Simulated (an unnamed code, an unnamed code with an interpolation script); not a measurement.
**Settings in Wannier-interpolated G0W0: MgF2 (Sellaite)**

Aim: vary the Wannier model and the GW settings for MgF2 (Sellaite) and see what the interpolated bands lose.

Program: the unnamed code. Level of theory: maximally localised Wannier functions, PBE, plane waves, PAW; PAW set soft_1. Results are calculated unless marked as measured.

**1. The structure**

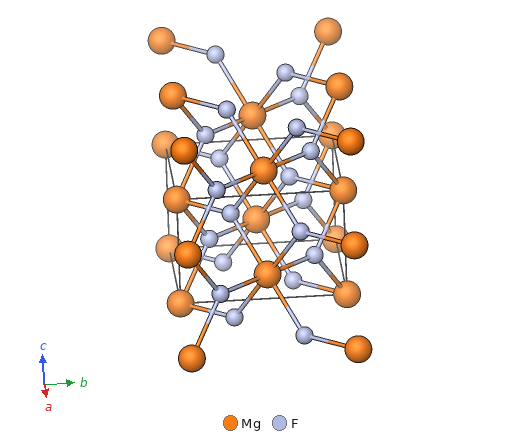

Start, viewed slightly off an axis; magnesium orange, fluorine light blue. 2×1×2 cells are drawn. Some periodic images of atoms are drawn too.

The cell and positions come from the Crystallography Open Database and are kept as given unless a step says otherwise.

**2. Wannier model on 8×8×12**

Localised functions give a small Hamiltonian that interpolates between mesh points at no cost.

input.yaml

```yaml
crystal:
  lattice:
    - [4.625, 0.0, 0.0]
    - [0.0, 4.625, 0.0]
    - [0.0, 0.0, 3.052]
  atoms:
    - { symbol: Mg, position: [0.0, 0.0, 0.0] }
    - { symbol: Mg, position: [0.5, 0.5, 0.5] }
    - { symbol: F, position: [0.303, 0.303, 0.0] }
    - { symbol: F, position: [0.197, 0.803, 0.5] }
    - { symbol: F, position: [0.697, 0.697, 0.0] }
    - { symbol: F, position: [0.803, 0.197, 0.5] }
kpoints:
  mp_grid: { grid: [4, 4, 6] }
hamiltonian:
  xc: pbe
  pseudopotentials: { kind: paw, paw: { folder: soft_1 } }
scf:
  occupations: { method: fixed }
  n_extra_bands: 34
output:
  wannier:
    kmesh: [8, 8, 12]
    projections: [{ species: F, l: p, shell: 2 }, { species: Mg, l: s, shell: 3 }]
    minimise: true
    write_hr: true
    seedname: w
    conv_tol: 1.0e-06
    max_iter: 20000
    stability_check: false
    disentanglement:
      window: [-1.81, 18.88]
      frozen_window: [-1.81, 11.93]
      conv_tol: 1.0e-08
```

Command:

```sh
$ dft run input.yaml --threads 3 --pin off --max-ram 92160MiB --backend cuda --events-out ev --progress --plain --runs-dir out --devices 1 --max-vram 13GiB
```

Numbers of over 12 decimals in the logs are rounded to 6 here.

The program printed:

```text
scf.n_extra_bands = 34 over 24 filled bands (N_el = 48.0): the run solves 58 bands
GPUs: using 1 of 1 available (devices: 1).
Engine: dft, x86_64-unknown-linux-gnu
Pseudopotentials: kind: paw
Pseudopotential: Mg, paw, valence charge 10, recommended cutoff 420 eV (normal), soft_1/Mg.paw
Pseudopotential: F, paw, valence charge 7, recommended cutoff 420 eV (normal), soft_1/F.paw
Functional definition: PBE
  parameter kappa = 0.804
  parameter beta = 0.066725
  exchange = pbe_x(kappa = kappa, mu = beta*pi^2/3)
  correlation = pbe_c(beta = beta)
device memory: the entry about to start is reckoned to put 1.4 GiB on a device that reports 42.6 GiB free (of which the cap on the GPU budget leaves the run 13.0 GiB)
GPU FFT provider: cuFFT
GPU libraries: cuBLAS 13.8.2, cuFFT 12.4.0, cuSOLVER 12.3.4
Crystal: 6 atoms, lattice volume = 65.284 Å³
Basis set: ecut = 420 eV, 1259 PW (Γ)
Bands: 58, of which v1, the nominal top of the filled ones, is band 24 counted from 1 (23 counted from 0)
Symmetry: 16 space group operations
Space group: P42/mnm (ITA 136), of the structure as read, at distance tolerance 4.0e-5 Å
k-points: 24 of 96
Non-local potential: Mg, projectors of the file, l = 0: 3, l = 1: 2, l = 2: 1
Non-local potential: F, projectors of the file, l = 0: 2, l = 1: 2, l = 2: 1
PAW form: soft (Blöchl's): semilocal exchange-correlation on the pseudo side does not see the compensation charge
PAW one-centre angular grid: Mg, 110 points (default); XC on 64 Gauss nodes
PAW one-centre angular grid: F, 110 points (default); XC on 64 Gauss nodes
Initial density: superposition of atomic densities (chi_scale 0.1, normalization cell, long waves kept (reshape's long-wave potential 0.01 eV rms))
Initial wavefunctions: pseudopotential atomic-orbital guess
GPU buffer pool allocated for 24576 grid points (all kernels)
GPU transforms: local potential and band sums: pruned to the plane-wave sphere, on 32×32×24
Functional: x = pbe(κ = 0.804, μ = 0.219515), c = pbe(β = 0.066725)
SCF iter   1: F=—  HF=-7092.753178 eV  |F-HF|=—  |Δ(HF+E_count)|=         —  Δρ=1.10e-1  dr2=5.28e0  ethr=3.10e-3  ⟨swp⟩=4.0  Hψ=5085  notcnv=0  defer=756
preconditioner: auto → Resta (q_TF=auto, 2.592 Å⁻¹)  ε∞=1.7  [insulator: Δε(μ)=5.729 eV  Ē_g=30.203 eV  n_scr=18 (ndim 8)  ℏωp=26.0 eV  f_vac=0.001  ε∞_Penn≈1.7]
SCF iter   2: F=—  HF=-7091.212522 eV  |F-HF|=—  |Δ(HF+E_count)|=    1.54e0  Δρ=4.54e-2  dr2=1.08e0  ethr=3.10e-3  ⟨swp⟩=2.1  Hψ=2233  notcnv=0  defer=723
SCF iter   3: F=—  HF=-7091.088178 eV  |F-HF|=—  |Δ(HF+E_count)|=   1.24e-1  Δρ=1.86e-2  dr2=1.59e-1  ethr=2.26e-3  ⟨swp⟩=2.2  Hψ=1279  notcnv=0  defer=743
SCF iter   4: F=—  HF=-7091.068196 eV  |F-HF|=—  |Δ(HF+E_count)|=   2.00e-2  Δρ=3.31e-3  dr2=6.77e-3  ethr=3.32e-4  ⟨swp⟩=2.0  Hψ=1669  notcnv=0  defer=755
SCF iter   5: F=—  HF=-7091.070657 eV  |F-HF|=—  |Δ(HF+E_count)|=   2.46e-3  Δρ=7.17e-4  dr2=1.68e-4  ethr=1.41e-5  ⟨swp⟩=2.0  Hψ=1303  notcnv=0  defer=762
SCF iter   6: F=—  HF=-7091.071019 eV  |F-HF|=—  |Δ(HF+E_count)|=   3.63e-4  Δρ=8.32e-5  dr2=2.55e-6  ethr=3.50e-7  ⟨swp⟩=2.0  Hψ=1054  notcnv=0  defer=766
SCF iter   7: F=—  HF=-7091.071138 eV  |F-HF|=—  |Δ(HF+E_count)|=   1.18e-4  Δρ=1.06e-5  dr2=4.45e-8  ethr=2.08e-10  ⟨swp⟩=12.8  Hψ=10988  notcnv=0
SCF iter   8: F=-7091.071138 eV  HF=-7091.071138 eV  |F-HF|=6.59e-10  |Δ(HF+E_count)|=   1.44e-7  Δρ=1.27e-6  dr2=6.15e-10  ethr=9.27e-11  ⟨swp⟩=2.0  Hψ=4297  notcnv=0
SCF 1 converged in 8 iterations: F = -7091.071138 eV  dr2 = 6.15e-10
[...]
device memory: the entry about to start is reckoned to put 1.5 GiB (of the 1.6 GiB reckoned in all, the device holds 0.1 GiB already) on a device that reports 41.3 GiB free (of which the cap on the GPU budget leaves the run 12.9 GiB)
NSCF: frozen V_eff on 24 k-points, pencils in batches of 32, up to order 232
[...]
device memory: the entry about to start is reckoned to put 1.7 GiB on a device that reports 41.4 GiB free (of which the cap on the GPU budget leaves the run 13.0 GiB)
NSCF: frozen V_eff on 109 k-points
the Wannier pass solved 109 of the 768 points of its mesh, and has the states at the others by symmetry: states obtained by the crystal's operations at points that were solved too leave a residual of 2.29e-13 eV (read by the count's bands and the next), within 6.67e-6 eV
SCF converged after 8 iterations
Free energy (F): -7091.071138 eV
Harris-Foulkes:  -7091.071138 eV  (|F-HF|=6.59e-10)
Internal energy: -7091.071138 eV  (E = F + TS)
E sigma→0 (E₀):  -7091.071138 eV
Fermi energy:    2.395302 eV
--- Per-component energies (eV) ---
  E_band       = -820.028514
  E_kinetic    = 940.751343
  E_local      = -5514.176371  (includes V_loc(G=0)·N_el)
  E_nonlocal   = 738.581106
  E_hartree    = 1931.566692
  E_xc         = -364.938401
  E_vxc        = -468.461435  (∫ρ·V_xc dr)
  E_paw        = -1423.293087  (= ΣΔE_a)
  E_vpaw       = -379.859137  (= ΣTr[D̂ρ^β])
  E_aug_tail   = 0.002405  (compensation charges beyond the density's cutoff)
  E_ewald      = -3399.564823
  E_smearing   = -0.000000  (= −TS)
  E_closure    = -0.000000  (closes the sum)
  Σ components = -7091.071138   (vs F -7091.071138, Δ=0.00e0)
--- Band table (eV; the first three rows and the last of 24) ---
  k-point 0: bands = [... 20 lower, 1.6725, 2.0757, 2.0757, 2.3953, 9.5302, 14.6874, 14.6874, 16.1661, ... 30 higher]
  k-point 1: bands = [... 20 lower, 1.1893, 1.9847, 1.9847, 2.2607, 10.3264, 15.2910, 15.2910, 16.4640, ... 30 higher]
  k-point 2: bands = [... 20 lower, 0.8075, 1.7429, 1.7429, 1.8596, 12.1530, 16.0433, 16.5998, 16.5998, ... 30 higher]
  k-point 23: bands = [... 20 lower, 1.7879, 1.7879, 1.9175, 1.9175, 15.7375, 15.7375, 15.7486, 15.7486, ... 30 higher]
Wannier search: line search 1 of at most 20000: gauge-dependent spread (as the search counts it) 0.5511674 Å², largest recent change 3.5e-2 Å² against conv_tol 1.0e-6 Å², 0 stops escaped
```

Elapsed: 20 s, on 1 × NVIDIA H100 80GB HBM3 (shared by 6 runs) with 3 threads of AMD EPYC 7R13 (Zen 3), shared host; peak memory 1.2 GiB.

Reading the cycles: dr2 is the Hartree energy of the density residual (eV), the measure of convergence; HF is the Harris–Foulkes estimate of the energy, which meets the free energy F at convergence.

This step gave:

| Property | Result |
| --- | --- |
| gauge-invariant spread | 13.49 Å² |
| diagonal spread | 6.10e-4 Å² |
| off-diagonal spread | 0.4576 Å² |
| total spread | 13.94 Å² |
| least projectability | 0.5536 |
| localisation steps | 50 |
| disentanglement steps | 340 |
| r.m.s. interpolation error | 0.003767 eV |
| r.m.s. error near the gap | 0.004643 eV |

Near the gap the model misses directly solved bands by 4.6 meV r.m.s. and by 119 meV at most in the window tested. This tests the starting bands, not the corrections carried with them.

**3. Wannier model on 4×4×6**

input.yaml, as its differences from that of step 2:

```diff
@@ -22,3 +22,3 @@
   wannier:
-    kmesh: [8, 8, 12]
+    kmesh: [4, 4, 6]
     projections: [{ species: F, l: p, shell: 2 }, { species: Mg, l: s, shell: 3 }]
```

The program printed:

```text
[...]
GPUs: using 1 of 1 available (devices: 1).
[...]
GPU FFT provider: cuFFT
GPU libraries: cuBLAS 13.8.2, cuFFT 12.4.0, cuSOLVER 12.3.4
Crystal: 6 atoms, lattice volume = 65.284 Å³
Basis set: ecut = 420 eV, 1259 PW (Γ)
Bands: 58, of which v1, the nominal top of the filled ones, is band 24 counted from 1 (23 counted from 0)
Symmetry: 16 space group operations
[...]
k-points: 24 of 96
[...]
GPU buffer pool allocated for 24576 grid points (all kernels)
[...]
SCF iter   1: F=—  HF=-7092.753178 eV  |F-HF|=—  |Δ(HF+E_count)|=         —  Δρ=1.10e-1  dr2=5.28e0  ethr=3.10e-3  ⟨swp⟩=4.0  Hψ=5085  notcnv=0  defer=756
[...]
SCF iter   8: F=-7091.071138 eV  HF=-7091.071138 eV  |F-HF|=6.59e-10  |Δ(HF+E_count)|=   1.44e-7  Δρ=1.27e-6  dr2=6.15e-10  ethr=9.27e-11  ⟨swp⟩=2.0  Hψ=4297  notcnv=0
SCF 1 converged in 8 iterations: F = -7091.071138 eV  dr2 = 6.15e-10
[...]
NSCF: frozen V_eff on 24 k-points, pencils in batches of 32, up to order 232
[...]
SCF converged after 8 iterations
Free energy (F): -7091.071138 eV
[...]
Internal energy: -7091.071138 eV  (E = F + TS)
E sigma→0 (E₀):  -7091.071138 eV
Fermi energy:    2.395302 eV
[...]
--- Band table (eV; the first three rows and the last of 24) ---
  k-point 0: bands = [... 20 lower, 1.6725, 2.0757, 2.0757, 2.3953, 9.5302, 14.6874, 14.6874, 16.1661, ... 30 higher]
  k-point 1: bands = [... 20 lower, 1.1893, 1.9847, 1.9847, 2.2607, 10.3264, 15.2910, 15.2910, 16.4640, ... 30 higher]
  k-point 2: bands = [... 20 lower, 0.8075, 1.7429, 1.7429, 1.8596, 12.1530, 16.0433, 16.5998, 16.5998, ... 30 higher]
  k-point 23: bands = [... 20 lower, 1.7879, 1.7879, 1.9175, 1.9175, 15.7375, 15.7375, 15.7486, 15.7486, ... 30 higher]
[...]
```

The job ended after 7.3 s (1 × NVIDIA H100 80GB HBM3 (shared by 6 runs) with 3 threads; peak memory 0.97 GiB; 6 s of CPU time).

This step gave:

```
gauge-invariant spread     : 12.34 Å²
diagonal spread            : 6.61e-4 Å²
off-diagonal spread        : 0.4637 Å²
total spread               : 12.81 Å²
least projectability       : 0.5468
localisation steps         : 22
disentanglement steps      : 111
r.m.s. interpolation error : 0.01935 eV
r.m.s. error near the gap  : 0.02385 eV
```

Near the gap the model misses directly solved bands by 23.8 meV r.m.s. and by 449 meV at most in the window tested. This tests the starting bands, not the corrections carried with them.

Frozen up to 9.53 eV; above it the model need not follow the bands. The electronic bands at the labelled points (eV, zero at the valence-band top; v1 is the highest filled band, c1 the lowest empty one):

| point | v4 | v3 | v2 | v1 | c1 | c2 |
| --- | --- | --- | --- | --- | --- | --- |
| Γ | -0.72 | -0.32 | -0.32 | 0.00 | 7.13 | 14.56 |
| X | -0.97 | -0.97 | -0.38 | -0.38 | 10.14 | 10.14 |
| M | -0.94 | -0.94 | -0.77 | -0.77 | 11.25 | 11.25 |
| Γ | -0.72 | -0.32 | -0.32 | 0.00 | 7.13 | 14.56 |
| Z | -1.15 | -1.15 | -0.85 | -0.85 | 13.00 | 13.00 |
| R | -0.73 | -0.73 | -0.66 | -0.66 | 13.83 | 13.83 |
| A | -0.61 | -0.61 | -0.48 | -0.48 | 14.08 | 14.08 |
| Z | -1.15 | -1.15 | -0.85 | -0.85 | 13.00 | 13.00 |
| jump to X | -0.97 | -0.97 | -0.38 | -0.38 | 10.14 | 10.14 |
| R | -0.73 | -0.73 | -0.66 | -0.66 | 13.83 | 13.83 |
| jump to M | -0.94 | -0.94 | -0.77 | -0.77 | 11.25 | 11.25 |
| A | -0.61 | -0.61 | -0.48 | -0.48 | 14.08 | 14.08 |

The same for Kohn-Sham, solved directly:

| point | v4 | v3 | v2 | v1 | c1 | c2 |
| --- | --- | --- | --- | --- | --- | --- |
| Γ | -0.72 | -0.32 | -0.32 | 0.00 | 7.13 | 12.29 |
| X | -0.97 | -0.97 | -0.38 | -0.38 | 9.54 | 9.54 |
| M | -0.94 | -0.94 | -0.77 | -0.77 | 11.25 | 11.25 |
| Γ | -0.72 | -0.32 | -0.32 | 0.00 | 7.13 | 12.29 |
| Z | -1.15 | -1.15 | -0.85 | -0.85 | 11.87 | 11.87 |
| R | -0.73 | -0.73 | -0.66 | -0.66 | 12.78 | 12.78 |
| A | -0.61 | -0.61 | -0.48 | -0.48 | 13.34 | 13.34 |
| Z | -1.15 | -1.15 | -0.85 | -0.85 | 11.87 | 11.87 |
| X | -0.97 | -0.97 | -0.38 | -0.38 | 9.54 | 9.54 |
| R | -0.73 | -0.73 | -0.66 | -0.66 | 12.78 | 12.78 |
| M | -0.94 | -0.94 | -0.77 | -0.77 | 11.25 | 11.25 |
| A | -0.61 | -0.61 | -0.48 | -0.48 | 13.34 | 13.34 |

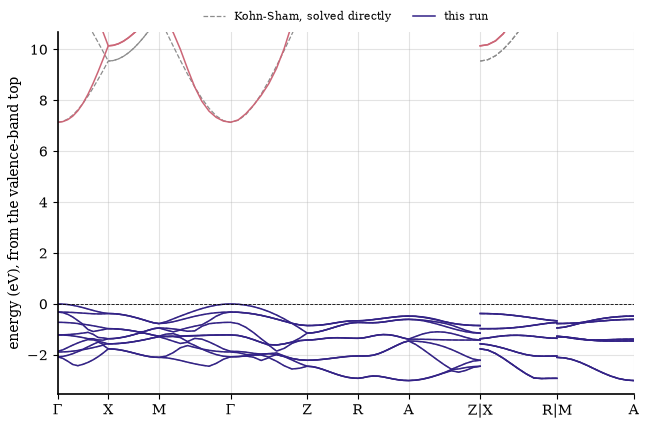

Electronic bands along the path; lines of filled and empty bands in two colours; dashed: Kohn-Sham, solved directly.

**4. A faulty Wannier input**

input.yaml, as its differences from that of step 3:

```diff
@@ -31,4 +31,4 @@
     disentanglement:
-      window: [-1.81, 18.88]
-      frozen_window: [-1.81, 11.93]
+      window: [-1.81, 9.53]
+      frozen_window: [-1.81, 9.33]
       conv_tol: 1.0e-08
```

The program printed:

```text
scf.n_extra_bands = 34 over 24 filled bands (N_el = 48.0): the run solves 58 bands
GPUs: using 1 of 1 available (devices: 1).
Engine: dft, x86_64-unknown-linux-gnu
Pseudopotentials: kind: paw
Pseudopotential: Mg, paw, valence charge 10, recommended cutoff 420 eV (normal), soft_1/Mg.paw
Pseudopotential: F, paw, valence charge 7, recommended cutoff 420 eV (normal), soft_1/F.paw
Functional definition: PBE
  parameter kappa = 0.804
  parameter beta = 0.066725
  exchange = pbe_x(kappa = kappa, mu = beta*pi^2/3)
  correlation = pbe_c(beta = beta)
device memory: the entry about to start is reckoned to put 1.4 GiB on a device that reports 37.8 GiB free (of which the cap on the GPU budget leaves the run 13.0 GiB)
GPU FFT provider: cuFFT
GPU libraries: cuBLAS 13.8.2, cuFFT 12.4.0, cuSOLVER 12.3.4
Crystal: 6 atoms, lattice volume = 65.284 Å³
Basis set: ecut = 420 eV, 1259 PW (Γ)
Bands: 58, of which v1, the nominal top of the filled ones, is band 24 counted from 1 (23 counted from 0)
Symmetry: 16 space group operations
Space group: P42/mnm (ITA 136), of the structure as read, at distance tolerance 4.0e-5 Å
k-points: 24 of 96
Non-local potential: Mg, projectors of the file, l = 0: 3, l = 1: 2, l = 2: 1
Non-local potential: F, projectors of the file, l = 0: 2, l = 1: 2, l = 2: 1
PAW form: soft (Blöchl's): semilocal exchange-correlation on the pseudo side does not see the compensation charge
PAW one-centre angular grid: Mg, 110 points (default); XC on 64 Gauss nodes
PAW one-centre angular grid: F, 110 points (default); XC on 64 Gauss nodes
[...]
NSCF: frozen V_eff on 24 k-points, pencils in batches of 32, up to order 232
[...]
device memory: the entry about to start is reckoned to put 1.3 GiB on a device that reports 37.8 GiB free (of which the cap on the GPU budget leaves the run 13.0 GiB)
NSCF: frozen V_eff on 28 k-points, pencils in batches of 32, up to order 232
the Wannier pass solved 28 of the 96 points of its mesh, and has the states at the others by symmetry: states obtained by the crystal's operations at points that were solved too leave a residual of 2.77e-13 eV (read by the count's bands and the next), within 6.67e-6 eV
SCF converged after 8 iterations
Free energy (F): -7091.071138 eV
Harris-Foulkes:  -7091.071138 eV  (|F-HF|=6.59e-10)
Internal energy: -7091.071138 eV  (E = F + TS)
E sigma→0 (E₀):  -7091.071138 eV
Fermi energy:    2.395302 eV
--- Per-component energies (eV) ---
  E_band       = -820.028514
  E_kinetic    = 940.751343
  E_local      = -5514.176371  (includes V_loc(G=0)·N_el)
  E_nonlocal   = 738.581106
  E_hartree    = 1931.566692
  E_xc         = -364.938401
  E_vxc        = -468.461435  (∫ρ·V_xc dr)
  E_paw        = -1423.293087  (= ΣΔE_a)
  E_vpaw       = -379.859137  (= ΣTr[D̂ρ^β])
  E_aug_tail   = 0.002405  (compensation charges beyond the density's cutoff)
  E_ewald      = -3399.564823
  E_smearing   = -0.000000  (= −TS)
  E_closure    = -0.000000  (closes the sum)
  Σ components = -7091.071138   (vs F -7091.071138, Δ=0.00e0)
--- Band table (eV; the first three rows and the last of 24) ---
  k-point 0: bands = [... 20 lower, 1.6725, 2.0757, 2.0757, 2.3953, 9.5302, 14.6874, 14.6874, 16.1661, ... 30 higher]
  k-point 1: bands = [... 20 lower, 1.1893, 1.9847, 1.9847, 2.2607, 10.3264, 15.2910, 15.2910, 16.4640, ... 30 higher]
  k-point 2: bands = [... 20 lower, 0.8075, 1.7429, 1.7429, 1.8596, 12.1530, 16.0433, 16.5998, 16.5998, ... 30 higher]
  k-point 23: bands = [... 20 lower, 1.7879, 1.7879, 1.9175, 1.9175, 15.7375, 15.7375, 15.7486, 15.7486, ... 30 higher]
```

The job ended after 8.8 s (1 × NVIDIA H100 80GB HBM3 (shared by 6 runs) with 3 threads; peak memory 0.91 GiB).

The self-consistent loop converged; the step after it was not made. The program's words: output.wannier: at mesh point 0 (counted from 0) output.wannier.disentanglement.window holds 12 states for 14 functions, beside 0 of inner shells that are left out. Raise the window's top, and output.wannier.disentanglement.top_band where it is typed. No Wannier file is written

The fault put into this input: an outer window with too few states.

**5. G0W0: 4×4×6 mesh, 272 empty bands, screening to 150 eV, PAW set soft_1 files**

G0W0 replaces the xc potential by the self-energy, built once from these orbitals. Only a window of levels is corrected, while the sums run over the empty bands that the input names.

This step: G0W0 on PBE, plane waves, PAW; PAW set soft_1.

input.yaml, the sections that differ from step 4:

```yaml
scf:
  occupations: { method: fixed }
gw:
  n_empty_bands: 272
  ecut_chi: 150.0
  qp_bands: [v12, c2]
  screening: { model: contour_deformation }
# crystal, kpoints, hamiltonian: as in step 4
# output: removed
```

The program printed:

```text
GPUs: using 1 of 1 available (devices: 1).
[...]
GPU FFT provider: cuFFT
GPU libraries: cuBLAS 13.8.2, cuFFT 12.4.0, cuSOLVER 12.3.4
Crystal: 6 atoms, lattice volume = 65.284 Å³
Basis set: ecut = 420 eV, 1259 PW (Γ)
Bands: 30, of which v1, the nominal top of the filled ones, is band 24 counted from 1 (23 counted from 0)
Symmetry: 16 space group operations
[...]
k-points: 24 of 96
[...]
23    16     -0.6151   -28.3524     5.1630   -20.0421  0.8138    -3.8679    -3.7624  root ?
[...]
23    23      1.9175   -31.9684     5.2779   -23.9481  0.8175    -0.8874    -0.8249  root
    23    24      1.9175   -31.9684     5.2779   -23.9481  0.8175    -0.8874    -0.8249  root
    23    25     15.7376    -7.2101    -3.7891   -13.0342  0.8857    17.7940    17.7725  root
    23    26     15.7376    -7.2101    -3.7891   -13.0342  0.8857    17.7940    17.7725  root
[key lines of the parts left out:]
SCF converged after 8 iterations
Free energy (F): -7091.071138 eV
Fermi energy:    2.395319 eV
```

The job ended after 65 s (1 × NVIDIA H100 80GB HBM3 (shared by 6 runs) with 3 threads; peak memory 1.3 GiB; 1.7 min of CPU time).

The G0W0 gap on the mesh is 11.304 eV.

[end of part 1 of 2]

[Paths, hosts, dates, memory and timing lines, banners, echoed tables and standing remarks are left out of the program output.]

[Logs are printed without paths, hosts, clocks, repeated set-up lines and the standing remarks that a program may print on its own settings, such as how far it seeks lower states.]

[Runs of the session that timed out or met a known fault of the program may be left out.]

[Hosts, paths, dates, database ids (printed as entryN), source tags and the programs' standing remarks are cut or masked in the printed files.]
